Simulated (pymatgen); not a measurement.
# Diffraction lines of EuCd₂P₂

EuCd₂P₂ is trigonal, space group P3̄m1 (No. 164). The X-ray powder pattern was calculated from the crystal structure from 0° to 75° for Cu Kα radiation (1.5418 Å) (kinematic theory, neutral, spherical atoms, the atoms at rest). Lines under 2 % of the strongest are left out.

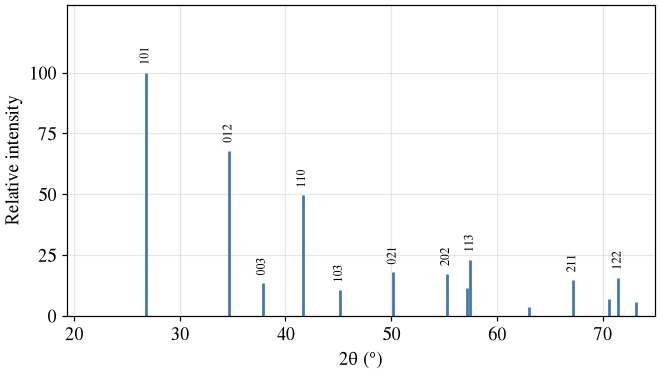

**Where would the line at 34.67° stand with Cr Kα radiation (2.291 Å)?** The spacing stays at 2.587 Å, so sin θ = 2.291 / (2 × 2.587) = 0.4428 and 2θ = 52.6°.

**What d belongs to the highest line, at 2θ = 26.81°?** d = λ / (2 sin θ) = 1.5418 / (2 × sin 13.405°) = 3.325 Å; the planes are (101).

**(110) stands at 41.62° and (003) at 37.84°. What are a and c of this trigonal cell?** (110) gives a = d√(4(h² + hk + k²)/3) = 2.170 × 2.000 = 4.34 Å; (003) gives c = 3d = 3 × 2.377 = 7.13 Å.

Measured cost: 4.4 s on 1 thread of AMD EPYC 7R43 (Zen 3), shared host (pymatgen, X-ray powder pattern, EuCd2P2).
